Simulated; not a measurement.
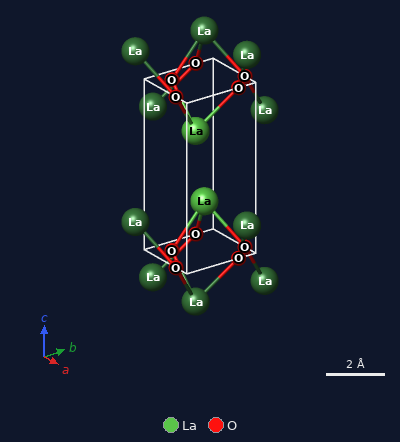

Figure 1. The structure as given in the input (ball-and-stick view of the cell of the calculation, seen slightly off an axis; neighbours outside the cell are drawn fainter). An atom can appear more than once, as a periodic image.

# Geometry relaxation, with input and output: La2O3 (part 1 of 3)

The run: geometry relaxation of La2O3 (P321, 5 atoms in the cell). Method and program: DFT PBE, scalar-relativistic, plane waves, PAW, no spin polarisation.

The structure derives from an entry of the Crystallography Open Database.

## Log
```
Engine: dft, aarch64-unknown-linux-gnu
Pseudopotentials: kind: paw
Pseudopotential: La, paw, valence charge 11, recommended cutoff 420 eV (normal), La.paw
Pseudopotential: O, paw, valence charge 6, recommended cutoff 420 eV (normal), O.paw
Functional definition: PBE
  parameter kappa = 0.804
  parameter beta = 0.06672455060314922
  exchange = pbe_x(kappa = kappa, mu = beta*pi^2/3)
  correlation = pbe_c(beta = beta)
Crystal: 5 atoms, lattice volume = 81.859 Å³
Basis set: ecut = 420 eV, 1641 PW (Γ), exchange–correlation on 54×54×90 points (8 copies of the dense FFT grid, shifted against one another)
Bands: 25, of which v1, the nominal top of the filled ones, is band 20 counted from 1 (19 counted from 0)
Symmetry: 6 space group operations
Space group: P321 (ITA 150), of the structure as read, at distance tolerance 4.3e-5 Å
k-points: 24 of 144 (time reversal used)
Non-local potential: La, projectors of the file, l = 0: 3, l = 1: 2, l = 2: 2, l = 3: 3
Non-local potential: O, projectors of the file, l = 0: 2, l = 1: 2, l = 2: 1
PAW form: soft (Blöchl's): semilocal exchange-correlation on the pseudo side does not see the compensation charge
PAW one-centre angular grid: La, 590 points (default); XC on 64 Gauss nodes
PAW one-centre angular grid: O, 110 points (default); XC on 64 Gauss nodes
Initial density: superposition of atomic densities (neutral atoms: chi_scale 0, normalization atom), corrected by the library's trained network
Initial wavefunctions: pseudopotential atomic-orbital guess
Functional: x = pbe(κ = 0.804, μ = 0.2195149727645171), c = pbe(β = 0.06672455060314922)
SCF iter   1: F=—  HF=-14197.293107 eV  |F-HF|=—  |Δ(HF+E_count)|=         —  Δρ=3.16e-2  dr2=1.96e0  ethr=1.77e-3  ⟨swp⟩=5.6  Hψ=2922  notcnv=0
preconditioner: auto → Kerker (q_TF=auto, 2.421 Å⁻¹)  [metal: Δε(μ)=0.016 eV  Ē_g=12.271 eV  σ=0.100 eV  W_gap=0.09  n_scr=22 (ndim 8)  ℏωp=24.6 eV  f_vac=0.000  D(μ)=5.12/eV (n_scr^D=54)]
SCF iter   2: F=—  HF=-14197.189098 eV  |F-HF|=—  |Δ(HF+E_count)|=   1.04e-1  Δρ=5.80e-3  dr2=8.94e-2  ethr=1.77e-3  ⟨swp⟩=2.1  Hψ=892  notcnv=0  defer=2
SCF iter   3: F=—  HF=-14197.183056 eV  |F-HF|=—  |Δ(HF+E_count)|=   6.04e-3  Δρ=3.23e-3  dr2=1.73e-2  ethr=2.23e-4  ⟨swp⟩=2.1  Hψ=694  notcnv=0  defer=3
SCF iter   4: F=—  HF=-14197.181488 eV  |F-HF|=—  |Δ(HF+E_count)|=   1.57e-3  Δρ=7.61e-4  dr2=4.63e-4  ethr=4.32e-5  ⟨swp⟩=2.2  Hψ=1171  notcnv=0  defer=3
SCF iter   5: F=—  HF=-14197.181516 eV  |F-HF|=—  |Δ(HF+E_count)|=   2.73e-5  Δρ=2.67e-4  dr2=1.22e-4  ethr=1.16e-6  ⟨swp⟩=2.0  Hψ=838  notcnv=0  defer=3
SCF iter   6: F=—  HF=-14197.181523 eV  |F-HF|=—  |Δ(HF+E_count)|=   7.63e-6  Δρ=1.14e-4  dr2=2.13e-5  ethr=3.05e-7  ⟨swp⟩=1.2  Hψ=602  notcnv=0  defer=3
SCF iter   7: F=—  HF=-14197.181117 eV  |F-HF|=—  |Δ(HF+E_count)|=   4.07e-4  Δρ=2.33e-5  dr2=5.03e-7  ethr=5.33e-8  ⟨swp⟩=2.4  Hψ=973  notcnv=0  defer=3
SCF iter   8: F=-14197.181117 eV  HF=-14197.181117 eV  |F-HF|=6.46e-9  |Δ(HF+E_count)|=   2.41e-8  Δρ=4.56e-6  dr2=2.85e-8  ethr=2.50e-10  ⟨swp⟩=7.7  Hψ=2724  notcnv=0
SCF 1 converged in 8 iterations: F = -14197.181117 eV  dr2 = 2.85e-8
  greatest PAW one-centre occupation: 0.973 electrons in one spin orbital (limit 2), on the La atom at site 1 (counted from 0), in its partial waves of l = 0
relax step   1: F+E_penalty+E_count = -14197.18111658 eV  Δ(F+E_penalty+E_count) = +0.000e0 eV  max|allowed force component| = 7.776e0 eV/Å  Δτ_max = 0.0000 Å  P = +41.579 GPa  Ω = 81.859 Å³  (8 SCF iters, dr2 threshold 1.00e-7 eV, accepted)
Crystal: 5 atoms, lattice volume = 91.739 Å³
Basis set: ecut = 420 eV, 1773 PW (Γ), exchange–correlation on 54×54×90 points (8 copies of the dense FFT grid, shifted against one another)
Initial density: handed on by an earlier stage of this run
Initial wavefunctions: those handed on with the density
SCF iter   1: F=—  HF=-14201.532868 eV  |F-HF|=—  |Δ(HF+E_count)|=         —  Δρ=7.08e-2  dr2=1.33e1  ethr=3.10e-3  ⟨swp⟩=13.9  Hψ=4033  notcnv=0
preconditioner: auto → Resta (q_TF=auto, 2.376 Å⁻¹)  ε∞=4.8  [insulator: Δε(μ)=0.134 eV  Ē_g=11.983 eV  σ=0.100 eV  W_gap=0.52  n_scr=22 (ndim 8)  ℏωp=23.3 eV  f_vac=0.000  D(μ)=1.38/eV (n_scr^D=2)  ε∞_Penn≈4.8]
SCF iter   2: F=—  HF=-14200.396080 eV  |F-HF|=—  |Δ(HF+E_count)|=    1.14e0  Δρ=3.66e-2  dr2=1.24e0  ethr=3.10e-3  ⟨swp⟩=3.2  Hψ=1284  notcnv=0  defer=17
preconditioner: auto → Kerker (q_TF=auto, 2.376 Å⁻¹)  [metal: Δε(μ)=0.103 eV  Ē_g=11.307 eV  σ=0.100 eV  W_gap=0.45  n_scr=22 (ndim 8)  ℏωp=23.3 eV  f_vac=0.000  D(μ)=5.13/eV (n_scr^D=42)]
SCF iter   3: F=—  HF=-14200.309638 eV  |F-HF|=—  |Δ(HF+E_count)|=   8.64e-2  Δρ=8.15e-3  dr2=1.84e-1  ethr=3.10e-3  ⟨swp⟩=2.9  Hψ=782  notcnv=0  defer=18
SCF iter   4: F=—  HF=-14200.295226 eV  |F-HF|=—  |Δ(HF+E_count)|=   1.44e-2  Δρ=1.12e-2  dr2=2.19e-1  ethr=4.59e-4  ⟨swp⟩=3.7  Hψ=1138  notcnv=0  defer=15
SCF iter   5: F=—  HF=-14200.285500 eV  |F-HF|=—  |Δ(HF+E_count)|=   9.73e-3  Δρ=5.55e-3  dr2=5.44e-2  ethr=4.59e-4  ⟨swp⟩=1.1  Hψ=621  notcnv=0  defer=14
SCF iter   6: F=—  HF=-14200.282667 eV  |F-HF|=—  |Δ(HF+E_count)|=   2.83e-3  Δρ=1.45e-3  dr2=3.59e-3  ethr=1.36e-4  ⟨swp⟩=1.0  Hψ=586  notcnv=0  defer=14
SCF iter   7: F=—  HF=-14200.282506 eV  |F-HF|=—  |Δ(HF+E_count)|=   1.62e-4  Δρ=2.35e-4  dr2=1.08e-4  ethr=8.98e-6  ⟨swp⟩=1.0  Hψ=595  notcnv=0  defer=14
SCF iter   8: F=—  HF=-14200.281954 eV  |F-HF|=—  |Δ(HF+E_count)|=   5.52e-4  Δρ=3.71e-5  dr2=2.28e-6  ethr=2.70e-7  ⟨swp⟩=2.1  Hψ=858  notcnv=0  defer=14
SCF iter   9: F=-14200.281954 eV  HF=-14200.281954 eV  |F-HF|=1.50e-7  |Δ(HF+E_count)|=   9.60e-8  Δρ=1.19e-5  dr2=2.19e-7  ethr=1.25e-9  ⟨swp⟩=12.0  Hψ=4179  notcnv=0
SCF 2 converged in 9 iterations: F = -14200.281954 eV  dr2 = 2.19e-7
relax step   2: F+E_penalty+E_count = -14200.28195372 eV  Δ(F+E_penalty+E_count) = -3.101e0 eV  max|allowed force component| = 4.475e0 eV/Å  Δτ_max = 0.0552 Å  P = +18.513 GPa  Ω = 91.739 Å³  energy of the carried Pulay correction = -2.367e-2 eV  (9 SCF iters, dr2 threshold 5.00e-7 eV, accepted)
[... from here on the SCF iterations and repeated set-up lines of each step are left out, up to the last step ...]
SCF 3 converged in 11 iterations: F = -14202.457321 eV  dr2 = 1.09e-7
relax step   3: F+E_penalty+E_count = -14202.45732110 eV  Δ(F+E_penalty+E_count) = -2.175e0 eV  max|allowed force component| = 2.924e0 eV/Å  Δτ_max = 0.0914 Å  P = +8.874 GPa  Ω = 101.822 Å³  energy of the carried Pulay correction = -4.521e-2 eV  (11 SCF iters, dr2 threshold 5.00e-7 eV, accepted)
SCF 4 converged in 9 iterations: F = -14204.195799 eV  dr2 = 7.55e-8
relax step   4: F+E_penalty+E_count = -14204.19579917 eV  Δ(F+E_penalty+E_count) = -1.738e0 eV  max|allowed force component| = 1.259e0 eV/Å  Δτ_max = 0.1142 Å  P = +5.404 GPa  Ω = 110.614 Å³  energy of the carried Pulay correction = -6.218e-2 eV  (9 SCF iters, dr2 threshold 5.00e-7 eV, accepted)
SCF 5 converged in 8 iterations: F = -14204.835629 eV  dr2 = 1.02e-7
relax step   5: F+E_penalty+E_count = -14204.83562935 eV  Δ(F+E_penalty+E_count) = -6.398e-1 eV  max|allowed force component| = 1.125e0 eV/Å  Δτ_max = 0.0609 Å  P = +5.056 GPa  Ω = 116.091 Å³  energy of the carried Pulay correction = -7.201e-2 eV  (8 SCF iters, dr2 threshold 5.00e-7 eV, accepted)
SCF 6 converged in 7 iterations: F = -14205.014198 eV  dr2 = 4.17e-7
relax step   6: F+E_penalty+E_count = -14205.01419820 eV  Δ(F+E_penalty+E_count) = -1.786e-1 eV  max|allowed force component| = 5.127e-1 eV/Å  Δτ_max = 0.0545 Å  P = +1.550 GPa  Ω = 115.013 Å³  energy of the carried Pulay correction = -7.012e-2 eV  (7 SCF iters, dr2 threshold 5.00e-7 eV, accepted)
SCF 7 converged in 7 iterations: F = -14205.088765 eV  dr2 = 2.87e-7
relax step   7: F+E_penalty+E_count = -14205.08876507 eV  Δ(F+E_penalty+E_count) = -7.457e-2 eV  max|allowed force component| = 2.817e-1 eV/Å  Δτ_max = 0.0624 Å  P = +0.167 GPa  Ω = 111.781 Å³  energy of the carried Pulay correction = -6.433e-2 eV  (7 SCF iters, dr2 threshold 5.00e-7 eV, accepted)
SCF 8 converged in 7 iterations: F = -14205.136889 eV  dr2 = 3.02e-7
relax step   8: F+E_penalty+E_count = -14205.13688871 eV  Δ(F+E_penalty+E_count) = -4.812e-2 eV  max|allowed force component| = 2.361e-1 eV/Å  Δτ_max = 0.0709 Å  P = +0.073 GPa  Ω = 107.222 Å³  energy of the carried Pulay correction = -5.582e-2 eV  (7 SCF iters, dr2 threshold 5.00e-7 eV, accepted)
SCF 9 converged in 7 iterations: F = -14205.178445 eV  dr2 = 2.69e-7
relax step   9: F+E_penalty+E_count = -14205.17844475 eV  Δ(F+E_penalty+E_count) = -4.156e-2 eV  max|allowed force component| = 3.042e-1 eV/Å  Δτ_max = 0.0761 Å  P = +0.571 GPa  Ω = 102.192 Å³  energy of the carried Pulay correction = -4.596e-2 eV  (7 SCF iters, dr2 threshold 5.00e-7 eV, accepted)
SCF 10 converged in 7 iterations: F = -14205.221228 eV  dr2 = 3.15e-7
relax step  10: F+E_penalty+E_count = -14205.22122800 eV  Δ(F+E_penalty+E_count) = -4.278e-2 eV  max|allowed force component| = 4.857e-1 eV/Å  Δτ_max = 0.0805 Å  P = +1.427 GPa  Ω = 97.040 Å³  energy of the carried Pulay correction = -3.529e-2 eV  (7 SCF iters, dr2 threshold 5.00e-7 eV, accepted)
SCF 11 converged in 7 iterations: F = -14204.999414 eV  dr2 = 7.73e-8
relax step  11: F+E_penalty+E_count = -14204.99941358 eV  Δ(F+E_penalty+E_count) = +2.218e-1 eV  max|allowed force component| = 2.524e0 eV/Å  Δτ_max = 0.1944 Å  P = -6.619 GPa  Ω = 93.985 Å³  energy of the carried Pulay correction = -2.868e-2 eV  (7 SCF iters, dr2 threshold 5.00e-7 eV, rejected (line search))
SCF 12 converged in 9 iterations: F = -14205.253980 eV  dr2 = 3.36e-10
relax step  12: F+E_penalty+E_count = -14205.25398033 eV  Δ(F+E_penalty+E_count) = -3.275e-2 eV  max|allowed force component| = 9.136e-2 eV/Å  Δτ_max = 0.0631 Å  P = -0.738 GPa  Ω = 95.081 Å³  energy of the carried Pulay correction = -3.108e-2 eV  (9 SCF iters, accepted)
SCF 13 converged in 7 iterations: F = -14205.284680 eV  dr2 = 6.60e-8
relax step  13: F+E_penalty+E_count = -14205.28468034 eV  Δ(F+E_penalty+E_count) = -3.070e-2 eV  max|allowed force component| = 1.614e-1 eV/Å  Δτ_max = 0.0544 Å  P = +0.354 GPa  Ω = 92.261 Å³  energy of the carried Pulay correction = -2.484e-2 eV  (7 SCF iters, dr2 threshold 5.00e-7 eV, accepted)
SCF 14 converged in 7 iterations: F = -14205.324819 eV  dr2 = 9.19e-8
relax step  14: F+E_penalty+E_count = -14205.32481910 eV  Δ(F+E_penalty+E_count) = -4.014e-2 eV  max|allowed force component| = 4.526e-1 eV/Å  Δτ_max = 0.0847 Å  P = +0.578 GPa  Ω = 88.994 Å³  energy of the carried Pulay correction = -1.736e-2 eV  (7 SCF iters, dr2 threshold 5.00e-7 eV, accepted)
SCF 15 converged in 7 iterations: F = -14205.340284 eV  dr2 = 2.77e-7
relax step  15: F+E_penalty+E_count = -14205.34028437 eV  Δ(F+E_penalty+E_count) = -1.547e-2 eV  max|allowed force component| = 8.524e-1 eV/Å  Δτ_max = 0.1402 Å  P = +3.922 GPa  Ω = 83.235 Å³  energy of the carried Pulay correction = -3.464e-3 eV  (7 SCF iters, dr2 threshold 5.00e-7 eV, accepted)
SCF 16 converged in 7 iterations: F = -14205.353955 eV  dr2 = 2.37e-7
relax step  16: F+E_penalty+E_count = -14205.35395476 eV  Δ(F+E_penalty+E_count) = -1.367e-2 eV  max|allowed force component| = 8.654e-2 eV/Å  Δτ_max = 0.0197 Å  P = -3.057 GPa  Ω = 86.228 Å³  energy of the carried Pulay correction = -1.081e-2 eV  (7 SCF iters, dr2 threshold 5.00e-7 eV, accepted)
SCF 17 converged in 7 iterations: F = -14205.380012 eV  dr2 = 6.86e-8
relax step  17: F+E_penalty+E_count = -14205.38001180 eV  Δ(F+E_penalty+E_count) = -2.606e-2 eV  max|allowed force component| = 8.975e-2 eV/Å  Δτ_max = 0.0765 Å  P = +0.613 GPa  Ω = 83.635 Å³  energy of the carried Pulay correction = -4.461e-3 eV  (7 SCF iters, dr2 threshold 5.00e-7 eV, accepted)
SCF 18 converged in 5 iterations: F = -14205.382862 eV  dr2 = 9.19e-8
relax step  18: F+E_penalty+E_count = -14205.38286159 eV  Δ(F+E_penalty+E_count) = -2.850e-3 eV  max|allowed force component| = 3.306e-2 eV/Å  Δτ_max = 0.0124 Å  P = +0.115 GPa  Ω = 83.340 Å³  energy of the carried Pulay correction = -3.728e-3 eV  (5 SCF iters, dr2 threshold 5.00e-7 eV, accepted)
SCF 19 converged in 8 iterations: F = -14207.151862 eV  dr2 = 7.62e-10
relax step  19: F+E_penalty+E_count = -14207.15186249 eV  Δ(F+E_penalty+E_count) = -1.769e0 eV  max|allowed force component| = 1.384e-1 eV/Å  Δτ_max = 0.0000 Å  P = +16.712 GPa  Ω = 83.340 Å³  stress off target by 2.43e1 GPa  SCF on the basis re-selected at this cell (its energy is not comparable with the rows above)  (8 SCF iters)
SCF 20 converged in 7 iterations: F = -14208.005245 eV  dr2 = 1.29e-7
relax step  20: F+E_penalty+E_count = -14208.00524541 eV  Δ(F+E_penalty+E_count) = -8.534e-1 eV  max|allowed force component| = 2.590e-1 eV/Å  Δτ_max = 0.1468 Å  P = +13.329 GPa  Ω = 85.303 Å³  energy of the carried Pulay correction = -5.832e-3 eV  (7 SCF iters, dr2 threshold 5.00e-7 eV, accepted)
SCF 21 converged in 8 iterations: F = -14208.632968 eV  dr2 = 2.41e-8
relax step  21: F+E_penalty+E_count = -14208.63296763 eV  Δ(F+E_penalty+E_count) = -6.277e-1 eV  max|allowed force component| = 3.553e-1 eV/Å  Δτ_max = 0.0527 Å  P = +7.478 GPa  Ω = 91.136 Å³  energy of the carried Pulay correction = -3.001e-2 eV  (8 SCF iters, dr2 threshold 5.00e-7 eV, accepted)
SCF 22 converged in 7 iterations: F = -14209.198528 eV  dr2 = 1.65e-7
relax step  22: F+E_penalty+E_count = -14209.19852798 eV  Δ(F+E_penalty+E_count) = -5.656e-1 eV  max|allowed force component| = 4.431e-1 eV/Å  Δτ_max = 0.1403 Å  P = +6.116 GPa  Ω = 95.192 Å³  energy of the carried Pulay correction = -5.328e-2 eV  (7 SCF iters, dr2 threshold 5.00e-7 eV, accepted)
SCF 23 converged in 7 iterations: F = -14209.574413 eV  dr2 = 1.98e-7
relax step  23: F+E_penalty+E_count = -14209.57441292 eV  Δ(F+E_penalty+E_count) = -3.759e-1 eV  max|allowed force component| = 3.489e-1 eV/Å  Δτ_max = 0.1112 Å  P = +1.105 GPa  Ω = 101.735 Å³  energy of the carried Pulay correction = -8.813e-2 eV  (7 SCF iters, dr2 threshold 5.00e-7 eV, accepted)
SCF 24 converged in 8 iterations: F = -14209.622295 eV  dr2 = 2.33e-8
relax step  24: F+E_penalty+E_count = -14209.62229459 eV  Δ(F+E_penalty+E_count) = -4.788e-2 eV  max|allowed force component| = 9.168e-1 eV/Å  Δτ_max = 0.1952 Å  P = +8.284 GPa  Ω = 99.750 Å³  energy of the carried Pulay correction = -7.828e-2 eV  (8 SCF iters, dr2 threshold 5.00e-7 eV, accepted)
SCF 25 converged in 7 iterations: F = -14209.908046 eV  dr2 = 4.12e-7
relax step  25: F+E_penalty+E_count = -14209.90804638 eV  Δ(F+E_penalty+E_count) = -2.858e-1 eV  max|allowed force component| = 2.470e-1 eV/Å  Δτ_max = 0.1937 Å  P = -5.715 GPa  Ω = 111.677 Å³  energy of the carried Pulay correction = -1.346e-1 eV  (7 SCF iters, dr2 threshold 5.00e-7 eV, accepted)
SCF 26 converged in 7 iterations: F = -14210.074174 eV  dr2 = 3.70e-7
relax step  26: F+E_penalty+E_count = -14210.07417368 eV  Δ(F+E_penalty+E_count) = -1.661e-1 eV  max|allowed force component| = 2.873e-2 eV/Å  Δτ_max = 0.1811 Å  P = +1.997 GPa  Ω = 105.171 Å³  energy of the carried Pulay correction = -1.051e-1 eV  (7 SCF iters, dr2 threshold 5.00e-7 eV, accepted)
SCF 27 converged in 7 iterations: F = -14210.085194 eV  dr2 = 1.29e-7
relax step  27: F+E_penalty+E_count = -14210.08519363 eV  Δ(F+E_penalty+E_count) = -1.102e-2 eV  max|allowed force component| = 2.780e-2 eV/Å  Δτ_max = 0.0309 Å  P = +0.061 GPa  Ω = 106.873 Å³  energy of the carried Pulay correction = -1.131e-1 eV  (7 SCF iters, dr2 threshold 5.00e-7 eV, accepted)
SCF 28 converged in 6 iterations: F = -14210.086108 eV  dr2 = 1.98e-7
```

Timing: the PBE cell relaxation behind this (5 atoms in its input) needed 67 s of wall time on 4 threads of Arm Neoverse V1, with a peak memory of 0.43 GiB. Launch command: `dft run input.yaml --threads 4 --pin off --max-ram 10240MiB --backend cpu --events-out ev --progress --plain --runs-dir out`. The host was shared, and the program was a development build.
